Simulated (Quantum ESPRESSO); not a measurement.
## Cr3Te4: spin-resolved density of states

Aim: the densities of states of Cr3Te4 in the lowest state of several starts.

Method: LDA; plane waves with GBRV 1.5 LDA potentials, no spin-orbit coupling, in Quantum ESPRESSO 7.5.

## 1. The starting structure

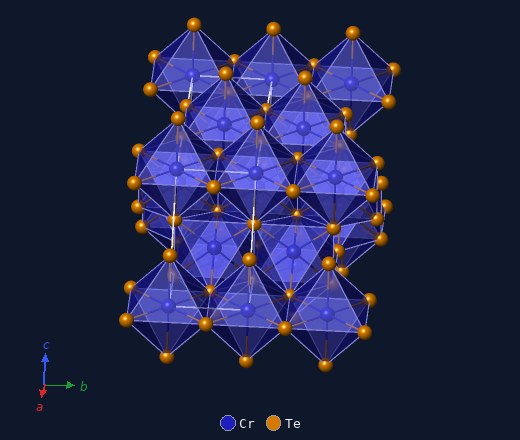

The starting structure, seen slightly off an axis (chromium blue, tellurium orange). 1×2×1 cells are drawn. This picture shows the conventional cell, with its axes. Some periodic images of atoms are drawn too.

Coordinates:

```cif
data_structure
_symmetry_space_group_name_H-M 'C2/m'
_symmetry_Int_Tables_number 12
_cell_length_a 14.2518
_cell_length_b 4.0026
_cell_length_c 6.9840
_cell_angle_alpha 90.000
_cell_angle_beta 118.066
_cell_angle_gamma 90.000
_cell_volume 351.55
loop_
_atom_site_label
_atom_site_type_symbol
_atom_site_symmetry_multiplicity
_atom_site_Wyckoff_symbol
_atom_site_fract_x
_atom_site_fract_y
_atom_site_fract_z
_atom_site_occupancy
Cr1 Cr 2 a 0.00000 0.00000 0.00000 1
Cr2 Cr 4 i 0.24067 0.50000 0.72285 1
Te1 Te 4 i 0.13333 0.50000 0.97337 1
Te2 Te 4 i 0.37739 0.50000 0.54784 1
```

The cell comes from Materials Project 2023-11-01, a database of computed structures, and need not be the stable phase.

## 2. Ground-state run

This state came out lowest in a comparison of starts that is told elsewhere.

Contents of pw.in:

```
&CONTROL
  calculation = 'scf'
  prefix = 'pwscf'
  outdir = './tmp'
  pseudo_dir = './pseudo'
  disk_io = 'low'
/
&SYSTEM
  ibrav = 0
  celldm(1) = 8
  nat = 7
  ntyp = 2
  ecutwfc = 40
  ecutrho = 280
  nbnd = 53
  occupations = 'smearing'
  smearing = 'fd'
  degauss = 0.00367493
  nspin = 2
  starting_magnetization(1) = 0.2143
  starting_magnetization(2) = 0
/
&ELECTRONS
  conv_thr = 1.4d-08
  electron_maxstep = 150
  mixing_beta = 0.3
/
ATOMIC_SPECIES
Cr     51.9961 cr_lda_v1.5.uspp.F.UPF
Te    127.6000 te_lda_v1.uspp.F.UPF
CELL_PARAMETERS alat
   1.6832492465851   -0.4727373927783    0.0000000000000
   1.6832492465851    0.4727373927783    0.0000000000000
  -0.7761745805561    0.0000000000000    1.4557316848981
ATOMIC_POSITIONS crystal
Cr      0.0000000000    0.0000000000    0.0000000000
Cr      0.7406675000    0.7406675000    0.7228504200
Cr      0.2593325000    0.2593325000    0.2771495800
Te      0.6333312700    0.6333312700    0.9733652000
Te      0.3666687300    0.3666687300    0.0266348000
Te      0.8773875200    0.8773875200    0.5478417500
Te      0.1226124800    0.1226124800    0.4521582500
K_POINTS automatic
6 6 6 0 0 0
```

Started as:

```bash
> OMP_NUM_THREADS=1 mpirun -n 4 pw.x -nk 4 -in pw.in > pw.out
```

The program printed:

```text
Program PWSCF v.7.5 starts

     Message from routine setup:
     using ibrav=0 with symmetry is DISCOURAGED, use correct ibrav instead

     K-points division:     npool     =       4
     Subspace diagonalization in iterative solution of the eigenvalue problem:

     bravais-lattice index     =            0
     lattice parameter (alat)  =       8.0000  a.u.
     unit-cell volume          =    1186.1775 (a.u.)^3
     number of atoms/cell      =            7
     number of atomic types    =            2
     number of electrons       =        66.00
     number of Kohn-Sham states=           53
     kinetic-energy cutoff     =      40.0000  Ry
     charge density cutoff     =     280.0000  Ry
     scf convergence threshold =      1.4E-08
     mixing beta               =       0.3000
     number of iterations used =            8  plain     mixing
     Exchange-correlation= SLA  PZ   NOGX NOGC
                           (   1   1   0   0   0   0   0)

     celldm(1)=   8.000000  celldm(2)=   0.000000  celldm(3)=   0.000000
     celldm(4)=   0.000000  celldm(5)=   0.000000  celldm(6)=   0.000000

     crystal axes: (cart. coord. in units of alat)
               a(1) = (   1.683249  -0.472737   0.000000 )
               a(2) = (   1.683249   0.472737   0.000000 )
               a(3) = (  -0.776175   0.000000   1.455732 )

     reciprocal axes: (cart. coord. in units 2 pi/alat)
               b(1) = (  0.297045 -1.057670  0.158380 )
               b(2) = (  0.297045  1.057670  0.158380 )
               b(3) = ( -0.000000  0.000000  0.686940 )

     PseudoPot. # 1 for Cr read from file:
     cr_lda_v1.5.uspp.F.UPF
     Pseudo is Ultrasoft + core correction, Zval = 14.0

     PseudoPot. # 2 for Te read from file:
     te_lda_v1.uspp.F.UPF
     Pseudo is Ultrasoft + core correction, Zval =  6.0

     atomic species   valence    mass     pseudopotential
     Cr               14.00    51.99610     Cr( 1.00)
     Te                6.00   127.60000     Te( 1.00)

     Starting magnetic structure
     atomic species   magnetization
     Cr              0.214
     Te              0.000

      4 Sym. Ops., with inversion, found

   Cartesian axes

     site n.     atom                  positions (alat units)
         1        Cr     tau(   1) = (   0.0000000   0.0000000   0.0000000  )
         2        Cr     tau(   2) = (   1.9323979   0.0000000   1.0522763  )
         3        Cr     tau(   3) = (   0.6579260  -0.0000000   0.4034554  )
         4        Te     tau(   4) = (   1.3766074  -0.0000000   1.4169586  )
         5        Te     tau(   5) = (   1.2137165   0.0000000   0.0387731  )
         6        Te     tau(   6) = (   2.5285029   0.0000000   0.7975106  )
         7        Te     tau(   7) = (   0.0618210  -0.0000000   0.6582211  )

     number of k points=    68  Fermi-Dirac smearing, width (Ry)=  0.0037
                       cart. coord. in units 2pi/alat
        k(    1) = (   0.0000000   0.0000000   0.0000000), wk =   0.0046296
        k(    2) = (   0.0000000   0.0000000   0.1144900), wk =   0.0092593
        k(    3) = (   0.0000000   0.0000000   0.2289799), wk =   0.0092593
        k(    4) = (   0.0000000   0.0000000  -0.3434699), wk =   0.0046296
        k(    5) = (   0.0495074   0.1762783   0.0263966), wk =   0.0185185
        [... 63 further k-points ...]

     Dense  grid:    93851 G-vectors     FFT dimensions: (  75,  75,  72)

     Smooth grid:    40581 G-vectors     FFT dimensions: (  60,  60,  54)

     Check: negative core charge=   -0.000001
     Generating pointlists ...
     new r_m :   0.2654 (alat units)  2.1229 (a.u.) for type    1
     new r_m :   0.2654 (alat units)  2.1229 (a.u.) for type    2

     Initial potential from superposition of free atoms

     starting charge      62.9992, renormalised to      66.0000

     negative rho (up, down):  1.712E-03 1.100E-03
     Starting wfcs are   46 randomized atomic wfcs +    7 random wfcs

     Self-consistent Calculation

     iteration #  1     ecut=    40.00 Ry     beta= 0.30
     Davidson diagonalization with overlap
     ethr =  1.00E-02,  avg # of iterations =  6.2

     negative rho (up, down):  1.130E-03 2.543E-03

     total energy              =    -631.75921802 Ry
     estimated scf accuracy    <       2.94784609 Ry

     total magnetization       =     7.75 Bohr mag/cell
     absolute magnetization    =     8.06 Bohr mag/cell

     iteration #  2     ecut=    40.00 Ry     beta= 0.30
     Davidson diagonalization with overlap
     ethr =  4.47E-03,  avg # of iterations =  2.1

     negative rho (up, down):  4.744E-04 2.590E-03

     total energy              =    -631.86899016 Ry
     estimated scf accuracy    <       5.20980162 Ry

     total magnetization       =     7.86 Bohr mag/cell
     absolute magnetization    =     9.12 Bohr mag/cell

     [... further iterations left out ...]

     iteration # 13     ecut=    40.00 Ry     beta= 0.30
     Davidson diagonalization with overlap
     ethr =  4.71E-10,  avg # of iterations =  1.3

     negative rho (up, down):  0.000E+00 8.011E-03

     total energy              =    -632.59062179 Ry
     estimated scf accuracy    <       0.00000004 Ry

     total magnetization       =     9.93 Bohr mag/cell
     absolute magnetization    =    11.25 Bohr mag/cell

     iteration # 14     ecut=    40.00 Ry     beta= 0.30
     Davidson diagonalization with overlap
     ethr =  6.33E-11,  avg # of iterations =  3.5

     negative rho (up, down):  0.000E+00 8.012E-03

     Magnetic moment per site  (integrated on atomic sphere of radius R)
     atom   1 (R=0.265)  charge= 12.4449  magn=  3.2902
     atom   2 (R=0.265)  charge= 12.4697  magn=  3.1589
     atom   3 (R=0.265)  charge= 12.4697  magn=  3.1589
     atom   4 (R=0.265)  charge=  3.2353  magn= -0.1001
     atom   5 (R=0.265)  charge=  3.2353  magn= -0.1001
     atom   6 (R=0.265)  charge=  3.2406  magn= -0.1318
     atom   7 (R=0.265)  charge=  3.2406  magn= -0.1318

     End of self-consistent calculation

     Number of k-points >= 100: set verbosity='high' to print the bands.

     the Fermi energy is     8.2878 ev

!    total energy              =    -632.59062181 Ry
     estimated scf accuracy    <          5.9E-09 Ry
     smearing contrib. (-TS)   =      -0.00171196 Ry
     internal energy E=F+TS    =    -632.58890985 Ry

     The total energy is F=E-TS. E is the sum of the following terms:
     one-electron contribution =    -396.55508916 Ry
     hartree contribution      =     219.08217323 Ry
     xc contribution           =    -124.51921790 Ry
     ewald contribution        =    -330.59677602 Ry

     total magnetization       =     9.93 Bohr mag/cell
     absolute magnetization    =    11.25 Bohr mag/cell

     convergence has been achieved in  14 iterations

=------------------------------------------------------------------------------=
   JOB DONE.
=------------------------------------------------------------------------------=
```

The job ended after 6 min (4 MPI ranks of Arm Neoverse V1, shared host; peak memory 1.2 GiB; 24 min of CPU time).

Spin moment in the atom's sphere by atom:

```tsv
atom	spin moment in the atom's sphere (μB)
Cr1	3.29
Cr2	3.16
Cr3	3.16
Te4	-0.10
Te5	-0.10
Te6	-0.13
Te7	-0.13
```

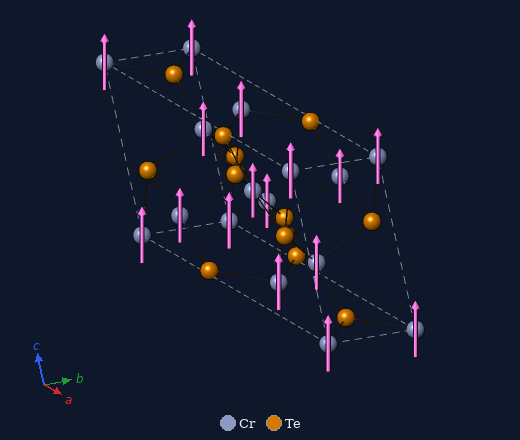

Spin moment in the atom's sphere as arrows, the longest 3.29 μB. Up and down stand for the sign. Arrows give size and sign along the axis of quantisation, drawn up and down the page. Some periodic images of atoms are drawn too.

This step gave:

```
smearing term TS       : 0.02329 eV
magnetization          : 9.934 μB
absolute magnetization : 11.25 μB
final state            : ferromagnetic
```

## 3. Post-processing

Contents of projwfc.in:

```
&PROJWFC
  prefix = 'pwscf'
  outdir = './tmp'
  filpdos = 'pdos'
  ngauss = 0
  degauss = 0.01
  DeltaE = 0.05
  Emin = -0.71
  Emax = 13.29
/
```

Started as:

```bash
> OMP_NUM_THREADS=1 mpirun -n 4 projwfc.x -nk 4 -in projwfc.in > projwfc.out
```

The program printed:

```text
[banner, memory and clock lines left out]
Program PROJWFC v.7.5 starts

     [... lines left out ...]
     IMPORTANT: XC functional enforced from input :
     Exchange-correlation= PZ
                           (   1   1   0   0   0   0   0)
     Any further DFT definition will be discarded
     Please, verify this is what you really want

     G-vector sticks info

     Check: negative core charge=   -0.000001

     negative rho (up, down):  0.000E+00 8.012E-03

     Gaussian broadening (read from input): ngauss,degauss=   0    0.010000

     Calling projwave ....

  Problem Sizes
  natomwfc =           46
  nbnd     =           53
  nkstot   =          136
  npwx     =         5092
  nkb      =          106

     Atomic states used for projection
     (read from pseudopotential files):

     state #   1: atom   1 (Cr ), wfc  1 (l=0 m= 1)
     state #   2: atom   1 (Cr ), wfc  2 (l=1 m= 1)
     state #   3: atom   1 (Cr ), wfc  2 (l=1 m= 2)
     state #   4: atom   1 (Cr ), wfc  2 (l=1 m= 3)
     state #   5: atom   1 (Cr ), wfc  3 (l=0 m= 1)
     state #   6: atom   1 (Cr ), wfc  4 (l=2 m= 1)
     state #   7: atom   1 (Cr ), wfc  4 (l=2 m= 2)
     state #   8: atom   1 (Cr ), wfc  4 (l=2 m= 3)
     state #   9: atom   1 (Cr ), wfc  4 (l=2 m= 4)
     state #  10: atom   1 (Cr ), wfc  4 (l=2 m= 5)
     state #  11: atom   2 (Cr ), wfc  1 (l=0 m= 1)
     state #  12: atom   2 (Cr ), wfc  2 (l=1 m= 1)
     state #  13: atom   2 (Cr ), wfc  2 (l=1 m= 2)
     state #  14: atom   2 (Cr ), wfc  2 (l=1 m= 3)
     state #  15: atom   2 (Cr ), wfc  3 (l=0 m= 1)
     state #  16: atom   2 (Cr ), wfc  4 (l=2 m= 1)
     state #  17: atom   2 (Cr ), wfc  4 (l=2 m= 2)
     state #  18: atom   2 (Cr ), wfc  4 (l=2 m= 3)
     state #  19: atom   2 (Cr ), wfc  4 (l=2 m= 4)
     state #  20: atom   2 (Cr ), wfc  4 (l=2 m= 5)
     state #  21: atom   3 (Cr ), wfc  1 (l=0 m= 1)
     state #  22: atom   3 (Cr ), wfc  2 (l=1 m= 1)
     state #  23: atom   3 (Cr ), wfc  2 (l=1 m= 2)
     state #  24: atom   3 (Cr ), wfc  2 (l=1 m= 3)
     state #  25: atom   3 (Cr ), wfc  3 (l=0 m= 1)
     state #  26: atom   3 (Cr ), wfc  4 (l=2 m= 1)
     state #  27: atom   3 (Cr ), wfc  4 (l=2 m= 2)
     state #  28: atom   3 (Cr ), wfc  4 (l=2 m= 3)
     state #  29: atom   3 (Cr ), wfc  4 (l=2 m= 4)
     state #  30: atom   3 (Cr ), wfc  4 (l=2 m= 5)
     state #  31: atom   4 (Te ), wfc  1 (l=0 m= 1)
     state #  32: atom   4 (Te ), wfc  2 (l=1 m= 1)
     state #  33: atom   4 (Te ), wfc  2 (l=1 m= 2)
     state #  34: atom   4 (Te ), wfc  2 (l=1 m= 3)
     state #  35: atom   5 (Te ), wfc  1 (l=0 m= 1)
     state #  36: atom   5 (Te ), wfc  2 (l=1 m= 1)
     state #  37: atom   5 (Te ), wfc  2 (l=1 m= 2)
     state #  38: atom   5 (Te ), wfc  2 (l=1 m= 3)
     state #  39: atom   6 (Te ), wfc  1 (l=0 m= 1)
     state #  40: atom   6 (Te ), wfc  2 (l=1 m= 1)
     state #  41: atom   6 (Te ), wfc  2 (l=1 m= 2)
     state #  42: atom   6 (Te ), wfc  2 (l=1 m= 3)
     state #  43: atom   7 (Te ), wfc  1 (l=0 m= 1)
     state #  44: atom   7 (Te ), wfc  2 (l=1 m= 1)
     state #  45: atom   7 (Te ), wfc  2 (l=1 m= 2)
     state #  46: atom   7 (Te ), wfc  2 (l=1 m= 3)

 [... projections of the bands left out ...]

Lowdin Charges:

     Atom #   1: total charge =  13.1743, s =  2.5442, p =  5.9967, d =  4.6334,
                 spin up      =   8.4169, s =  1.2990,
                 spin up      =   8.4169, p =  2.9988, pz=  0.9996, px=  0.9996, py=  0.9996,
                 spin up      =   8.4169, d =  4.1190, dz2=  0.7005, dxz=  0.9097, dyz=  0.9134, dx2-y2=  0.9438, dxy=  0.6517,
                 spin down    =   4.7574, s =  1.2452,
                 spin down    =   4.7574, p =  2.9979, pz=  0.9993, px=  0.9993, py=  0.9993,
                 spin down    =   4.7574, d =  0.5144, dz2=  0.1684, dxz=  0.0651, dyz=  0.0465, dx2-y2=  0.0602, dxy=  0.1742,
                 polarization =   3.6594, s =  0.0539, p =  0.0009, d =  3.6047,
     Atom #   2: total charge =  13.1762, s =  2.5625, p =  5.9970, d =  4.6167,
                 spin up      =   8.3447, s =  1.3133,
                 spin up      =   8.3447, p =  2.9989, pz=  0.9997, px=  0.9996, py=  0.9996,
                 spin up      =   8.3447, d =  4.0324, dz2=  0.9099, dxz=  0.7904, dyz=  0.6871, dx2-y2=  0.7811, dxy=  0.8638,
                 spin down    =   4.8315, s =  1.2492,
                 spin down    =   4.8315, p =  2.9980, pz=  0.9993, px=  0.9994, py=  0.9993,
                 spin down    =   4.8315, d =  0.5843, dz2=  0.0580, dxz=  0.1306, dyz=  0.1774, dx2-y2=  0.1361, dxy=  0.0822,
                 polarization =   3.5132, s =  0.0642, p =  0.0009, d =  3.4481,
     Atom #   3: total charge =  13.1762, s =  2.5625, p =  5.9970, d =  4.6167,
                 spin up      =   8.3447, s =  1.3133,
                 spin up      =   8.3447, p =  2.9989, pz=  0.9997, px=  0.9996, py=  0.9996,
                 spin up      =   8.3447, d =  4.0324, dz2=  0.9099, dxz=  0.7904, dyz=  0.6871, dx2-y2=  0.7811, dxy=  0.8638,
                 spin down    =   4.8315, s =  1.2492,
                 spin down    =   4.8315, p =  2.9980, pz=  0.9993, px=  0.9994, py=  0.9993,
                 spin down    =   4.8315, d =  0.5843, dz2=  0.0580, dxz=  0.1306, dyz=  0.1774, dx2-y2=  0.1361, dxy=  0.0822,
                 polarization =   3.5132, s =  0.0642, p =  0.0009, d =  3.4481,
     Atom #   4: total charge =   6.4907, s =  1.8898, p =  4.6009, d =  0.0000,
                 spin up      =   3.1357, s =  0.9487,
                 spin up      =   3.1357, p =  2.1870, pz=  0.7526, px=  0.7194, py=  0.7150,
                 spin up      =   3.1357, d =  0.0000, dz2=  0.0000, dxz=  0.0000, dyz=  0.0000, dx2-y2=  0.0000, dxy=  0.0000,
                 spin down    =   3.3550, s =  0.9412,
                 spin down    =   3.3550, p =  2.4139, pz=  0.8201, px=  0.8028, py=  0.7910,
                 spin down    =   3.3550, d =  0.0000, dz2=  0.0000, dxz=  0.0000, dyz=  0.0000, dx2-y2=  0.0000, dxy=  0.0000,
                 polarization =  -0.2193, s =  0.0075, p = -0.2268, d =  0.0000,
     Atom #   5: total charge =   6.4907, s =  1.8898, p =  4.6009, d =  0.0000,
                 spin up      =   3.1357, s =  0.9487,
                 spin up      =   3.1357, p =  2.1870, pz=  0.7526, px=  0.7194, py=  0.7150,
                 spin up      =   3.1357, d =  0.0000, dz2=  0.0000, dxz=  0.0000, dyz=  0.0000, dx2-y2=  0.0000, dxy=  0.0000,
                 spin down    =   3.3550, s =  0.9412,
                 spin down    =   3.3550, p =  2.4139, pz=  0.8201, px=  0.8028, py=  0.7910,
                 spin down    =   3.3550, d =  0.0000, dz2=  0.0000, dxz=  0.0000, dyz=  0.0000, dx2-y2=  0.0000, dxy=  0.0000,
                 polarization =  -0.2193, s =  0.0075, p = -0.2268, d =  0.0000,
     Atom #   6: total charge =   6.4117, s =  1.8914, p =  4.5203, d =  0.0000,
                 spin up      =   3.0619, s =  0.9494,
                 spin up      =   3.0619, p =  2.1125, pz=  0.6968, px=  0.7082, py=  0.7075,
                 spin up      =   3.0619, d =  0.0000, dz2=  0.0000, dxz=  0.0000, dyz=  0.0000, dx2-y2=  0.0000, dxy=  0.0000,
                 spin down    =   3.3498, s =  0.9420,
                 spin down    =   3.3498, p =  2.4078, pz=  0.7891, px=  0.8081, py=  0.8105,
                 spin down    =   3.3498, d =  0.0000, dz2=  0.0000, dxz=  0.0000, dyz=  0.0000, dx2-y2=  0.0000, dxy=  0.0000,
                 polarization =  -0.2879, s =  0.0074, p = -0.2953, d =  0.0000,
     Atom #   7: total charge =   6.4117, s =  1.8914, p =  4.5203, d =  0.0000,
                 spin up      =   3.0619, s =  0.9494,
                 spin up      =   3.0619, p =  2.1125, pz=  0.6968, px=  0.7082, py=  0.7075,
                 spin up      =   3.0619, d =  0.0000, dz2=  0.0000, dxz=  0.0000, dyz=  0.0000, dx2-y2=  0.0000, dxy=  0.0000,
                 spin down    =   3.3498, s =  0.9420,
                 spin down    =   3.3498, p =  2.4078, pz=  0.7891, px=  0.8081, py=  0.8105,
                 spin down    =   3.3498, d =  0.0000, dz2=  0.0000, dxz=  0.0000, dyz=  0.0000, dx2-y2=  0.0000, dxy=  0.0000,
                 polarization =  -0.2879, s =  0.0074, p = -0.2953, d =  0.0000,
     Spilling Parameter:   0.0101
```

Run time: 4 s. Hardware: 4 MPI ranks; peak memory 0.37 GiB.

The density of states has structure finer than the step of the table below, so its rows give means over 1 eV, whole bins alone (the curve runs from -9.00 to 5.05 eV). Peaks (eV: height): up -3.3: 5.76, -1.2: 9.04, 0.7: 3.47, 4.8: 2.38; down -4.3: 2.71, -2.4: 4.84, 1.6: 8.68; Cr1 d up -1.4: 3.42; Cr1 d down -2.4: 0.363, 1.1: 2.27; Cr2 d up -2.9: 0.888, -1.2: 3.

Gaussian broadening of 0.136 eV on the SCF mesh. Density of states against energy, zero at the Fermi level; means over each step; 7 of 10 lines; values in states/eV/cell:

```tsv
energy (eV)	up	down	Cr1 d up	Cr1 d down	Cr2 d up	Cr2 d down	Te4 p up
-7	0	0	0	0	0	0	0
-6	0.397	0.0383	0.00854	3.9e-4	0.00968	4.5e-4	0.0979
-5	2.25	1.75	0.0870	0.0232	0.0706	0.0234	0.456
-4	2.45	2.11	0.170	0.0447	0.174	0.0429	0.413
-3	4.98	2.97	0.629	0.126	0.699	0.115	0.693
-2	3.71	4.02	0.931	0.218	0.833	0.302	0.200
-1	6.76	1.04	1.87	0.0679	1.95	0.0684	0.172
0	2.62	0.691	0.646	0.185	0.466	0.155	0.213
1	2.98	5.22	0.361	1.56	0.507	1.45	0.312
2	0.881	5.84	0.125	1.53	0.114	1.69	0.125
3	0.647	3.28	0.0107	0.777	0.0105	0.713	0.0330
4	1.53	1.06	0.0217	0.0712	0.0184	0.0545	0.0698
```

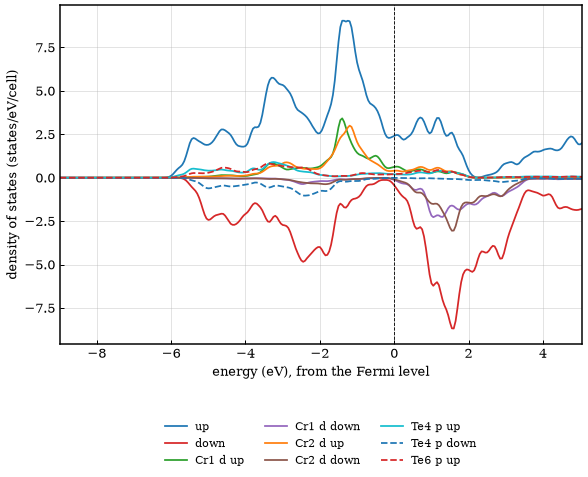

Density of states against energy. Down spins are drawn negative.

## 4. What came out

```yaml
state: ferromagnetic
largest_moment_in_a_sphere: 3.29 μB
```

**Reading.** The most distinct maxima of the density of states (up) lie at -3.30, -1.25, 0.70 and 4.75 eV, the highest at -1.25 eV. These are Kohn–Sham states without spin–orbit coupling, on the mesh of the self-consistent run.

[Logs and program files are shortened in this print: banners, set-up blocks, solver, clock and traceback lines can be left out without a mark of their own.]

[Logs are printed without paths, hosts, clocks, repeated set-up lines and the standing remarks that a program may print on its own settings, such as how far it seeks lower states.]

[Hosts, paths, dates, database ids (printed as entryN), source tags and the programs' standing remarks are cut or masked in the printed files.]

[Where a cell is said to come from a database of computed structures, the database is the Materials Project.]
